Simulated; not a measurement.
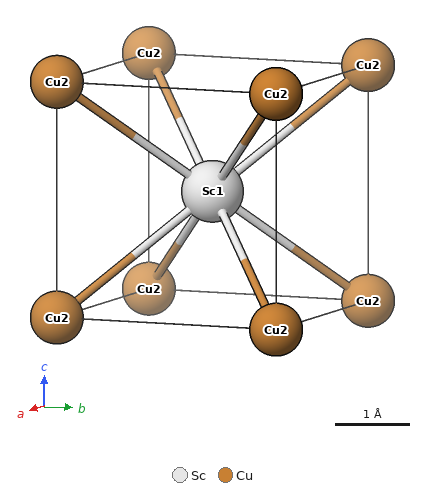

*The structure as given in the input (ball-and-stick view of the cell of the calculation, seen slightly off an axis; atoms are numbered from 1 in the order of the input).*

Near neighbours in the crystal (not all of them lie inside the picture): Sc has 8 Cu at 2.82 Å; Cu has 8 Sc at 2.82 Å.

# Single-point calculation of ScCu

ScCu (Pm-3m, 2 atoms in the cell), computed with DFT PBEsol, scalar-relativistic, plane waves, PAW, no spin polarisation.

The structure derives from an entry of the Crystallography Open Database. Figures and captions count atoms from 1; the log counts them from 0 in places.

Log:
```
Engine: dft, aarch64-unknown-linux-gnu
Pseudopotentials: kind: paw
Pseudopotential: Sc, paw, valence charge 11, recommended cutoff 420 eV (normal), Sc.paw
Pseudopotential: Cu, paw, valence charge 19, recommended cutoff 420 eV (normal), Cu.paw
Functional definition: PBEsol
  exchange = pbesol_x
  correlation = pbesol_c
Crystal: 2 atoms, lattice volume = 34.519 Å³
Basis set: ecut = 420 eV, 691 PW (Γ), exchange–correlation on 48×48×48 points (8 copies of the dense FFT grid, shifted against one another)
Bands: 19, of which v1, the nominal top of the filled ones, is band 15 counted from 1 (14 counted from 0)
Symmetry: 48 space group operations
Space group: Pm-3m (ITA 221), of the structure as read, at distance tolerance 3.3e-5 Å
k-points: 56 of 1000
Non-local potential: Sc, projectors of the file, l = 0: 3, l = 1: 2, l = 2: 3, l = 3: 1
Non-local potential: Cu, projectors of the file, l = 0: 3, l = 1: 2, l = 2: 3, l = 3: 1
PAW form: soft (Blöchl's): semilocal exchange-correlation on the pseudo side does not see the compensation charge
PAW frozen core: Sc, regenerated for the run's functional, and the local potential with it (the file was generated under x = pbe(κ = 0.804, μ = 0.2195149727645171), c = pbe(β = 0.06672455060314922))
PAW frozen core: Cu, regenerated for the run's functional, and the local potential with it (the file was generated under x = pbe(κ = 0.804, μ = 0.2195149727645171), c = pbe(β = 0.06672455060314922))
PAW one-centre angular grid: Sc, 590 points (default); XC on 64 Gauss nodes
PAW one-centre angular grid: Cu, 590 points (default); XC on 64 Gauss nodes
Initial density: superposition of atomic densities (neutral atoms: chi_scale 0, normalization atom), corrected by the library's trained network
Initial wavefunctions: pseudopotential atomic-orbital guess
Functional: x = pbesol(κ = 0.804, μ = 0.12345679012345678), c = pbesol(β = 0.046)
SCF iter   1: F=—  HF=-8700.671784 eV  |F-HF|=—  |Δ(HF+E_count)|=         —  Δρ=1.36e-2  dr2=3.85e-2  ethr=1.77e-3  ⟨swp⟩=3.2  Hψ=4060  notcnv=0
preconditioner: auto → none  [metal: Δε(μ)=0.041 eV  Ē_g=12.315 eV  σ=0.050 eV  W_gap=0.42  n_scr=6 (ndim 8)  ℏωp=28.3 eV  f_vac=0.000  D(μ)=1.34/eV (n_scr^D=6)  sad-step TF]
SCF iter   2: F=—  HF=-8700.664223 eV  |F-HF|=—  |Δ(HF+E_count)|=   7.56e-3  Δρ=2.48e-3  dr2=2.56e-3  ethr=1.28e-4  ⟨swp⟩=2.0  Hψ=2062  notcnv=0  defer=10
SCF iter   3: F=—  HF=-8700.663174 eV  |F-HF|=—  |Δ(HF+E_count)|=   1.05e-3  Δρ=6.78e-4  dr2=1.30e-4  ethr=8.55e-6  ⟨swp⟩=2.0  Hψ=1864  notcnv=0  defer=10
SCF iter   4: F=—  HF=-8700.663110 eV  |F-HF|=—  |Δ(HF+E_count)|=   6.48e-5  Δρ=1.94e-4  dr2=6.61e-6  ethr=4.35e-7  ⟨swp⟩=2.0  Hψ=1463  notcnv=0  defer=10
SCF iter   5: F=—  HF=-8700.663107 eV  |F-HF|=—  |Δ(HF+E_count)|=   2.28e-6  Δρ=4.25e-5  dr2=3.48e-7  ethr=2.20e-8  ⟨swp⟩=2.0  Hψ=1430  notcnv=0  defer=10
SCF iter   6: F=-8700.663107 eV  HF=-8700.663107 eV  |F-HF|=5.28e-10  |Δ(HF+E_count)|=   7.62e-8  Δρ=1.84e-6  dr2=4.98e-10  ethr=3.33e-10  ⟨swp⟩=5.4  Hψ=4384  notcnv=0
SCF 1 converged in 6 iterations: F = -8700.663107 eV  dr2 = 4.98e-10
  greatest PAW one-centre occupation: 1.000 electrons in one spin orbital (limit 2), on the Cu atom at site 1 (counted from 0), in its partial waves of l = 0
SCF converged after 6 iterations
Free energy (F): -8700.663107 eV
Harris-Foulkes:  -8700.663107 eV  (|F-HF|=5.28e-10)
Internal energy: -8700.661885 eV  (E = F + TS)
E sigma→0 (E₀):  -8700.662496 eV
Entropy (-TS):   -0.001222 eV (-0.611 meV/atom)
Fermi energy:    12.476232 eV
--- Per-component energies (eV) ---
  E_band       = -580.989645
  E_kinetic    = 560.461668
  E_local      = -5629.666810  (includes V_loc(G=0)·N_el)
  E_nonlocal   = 470.311826
  E_hartree    = 2410.557628
  E_xc         = -192.633181
  E_vxc        = -244.278873  (∫ρ·V_xc dr)
  E_paw        = -2554.745348  (= ΣΔE_a)
  E_vpaw       = -558.932989  (= ΣTr[D̂ρ^β])
  E_aug_tail   = 0.000222  (compensation charges beyond the density's cutoff)
  E_ewald      = -3765.283118
  E_core_change = 0.335227  (= ΣΔE_core)
  E_smearing   = -0.001222  (= −TS)
  E_closure    = 0.000000  (closes the sum)
  Σ components = -8700.663107   (vs F -8700.663107, Δ=0.00e0)
--- Forces (eV/Å), atoms counted from 1 ---
  atom   1  Sc     0.00000000    -0.00000000    -0.00000000
  atom   2  Cu    -0.00000000    -0.00000000     0.00000000
  max |Σ_I F_I| component: 1.54e-29 eV/Å
--- Stress (GPa, compression-positive) ---
       -3.803586      -0.000000       0.000000
        0.000000      -3.803586       0.000000
        0.000000       0.000000      -3.803586
  P = ⅓ Tr σ = -3.8036 GPa (-38.036 kbar)
--- Band table (eV; the first three rows and the last of 56) ---
  k-point 0: bands = ["-100.1492", "-57.6574", "-57.6574", "-57.6574", "-36.9782", "-15.5833", "-15.5833", "-15.5833", "5.3842", "8.6941", "8.6941", "9.5510", "9.5510", "9.5510", "13.0303", "13.0303", "15.6845", "15.6845", "15.6845"]
  k-point 1: bands = ["-100.1492", "-57.6577", "-57.6574", "-57.6574", "-36.9761", "-15.6063", "-15.5814", "-15.5814", "5.5469", "8.7304", "8.7381", "9.5398", "9.5398", "9.5605", "13.0109", "13.0171", "15.4160", "15.4160", "15.6758"]
  k-point 2: bands = ["-100.1491", "-57.6583", "-57.6574", "-57.6574", "-36.9706", "-15.6663", "-15.5765", "-15.5765", "6.0211", "8.8287", "8.8521", "9.5109", "9.5109", "9.5853", "12.8383", "12.9570", "14.8722", "14.8722", "15.6529"]
  k-point 55: bands = ["-100.1489", "-57.6595", "-57.6595", "-57.6595", "-36.9146", "-15.7573", "-15.7573", "-15.7573", "9.0795", "9.0795", "9.0795", "9.9065", "9.9065", "11.0502", "11.0502", "11.0502", "15.5455", "16.4066", "16.4066"]
--- Bader charges: 2 sites ---
  site symbol  charge [e]  shift [e]
     0     Sc      1.3543     0.0002
     1     Cu     -1.3543     0.0002
  estimated error of the sums over rays = 2.3e-4 e
```

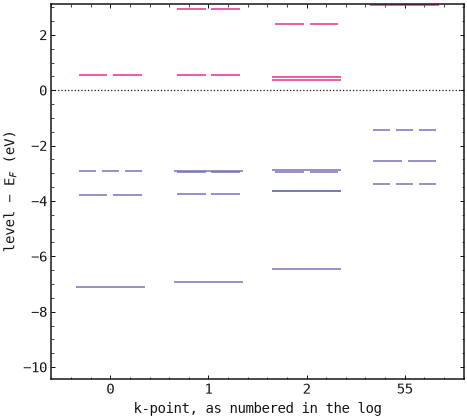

*Kohn–Sham levels near the Fermi level (dotted) at the few k-points that the log prints; levels within 0.02 eV of each other stand side by side.*

The system is metallic on the full mesh.

This output came from the following input.

Input:
```yaml
crystal:
  lattice:
    - [3.256, 0.0, 0.0]
    - [0.0, 3.256, 0.0]
    - [0.0, 0.0, 3.256]
  atoms:
    - { symbol: Sc, position: [0.5, 0.5, 0.5] }
    - { symbol: Cu, position: [0.0, 0.0, 0.0] }
basis:
  ecutwfc: 420
  fft_grid_basis: typed
kpoints:
  mp_grid: { grid: [10, 10, 10] }
hamiltonian:
  xc: pbesol
  pseudopotentials: { kind: paw }
scf:
  occupations: { method: gaussian, width: 0.05 }
output:
  forces: true
  stress: true
  eigenvalues: true
  bader: true
  write_density: true
  volumetric_format: npy
```

Command:
```bash
dft run input.yaml --threads 1 --pin off --max-ram 2560MiB --backend cpu --events-out ev --progress --plain --runs-dir out
```

Key numbers:

| quantity | value |
| --- | --- |
| outcome | converged |
| space group (tolerance 0.01 Å) | Pm-3m (221) |
| electrons treated | 30 |
| free energy | −8700.6631 eV |
| Fermi energy | 12.476 eV |
| gap on the k-point mesh | none (metallic) |
| pressure | −3.80 GPa |
| largest force (length of the vector) | under 0.001 eV/Å |
| hardware | 1 thread of Arm Neoverse V1, 112 GiB of memory available, shared host |
| wall time | 11 s |
| peak memory | 0.32 GiB |
